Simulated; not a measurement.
# Bands of HfS₂ along high-symmetry lines

A single layer of HfS₂ with a hexagonal cell, 2.9 Å from its lowest to its highest nuclei; a = 3.654 Å in the plane. The bands below were computed with PBE (a plane-wave cutoff of 420 eV and 7 × 7 × 1 k-points). Zero is the top of the valence band.

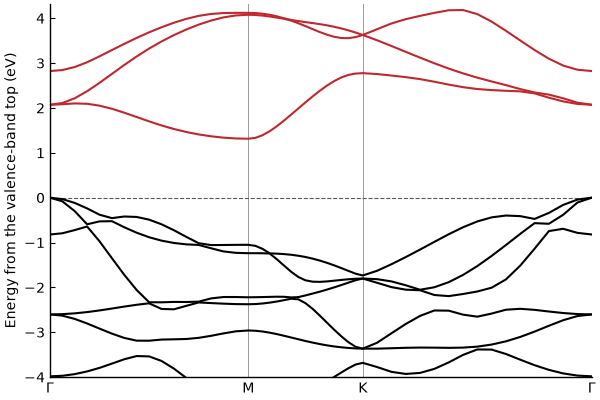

On the lines shown, the highest filled state is at Γ, the lowest empty one at M. The gap between them is 1.31 eV and indirect; the smallest vertical gap is 2.07 eV, at Γ. PBE as a rule gives too small a gap, so the measured one is probably larger. Spin–orbit coupling is left out.

Cost of the run (SCF and bands, PBE, HfS2, 3 atoms, k-mesh 7×7×1, cutoff 420 eV): 4 s of wall time on 4 threads of Arm Neoverse V2, shared host.
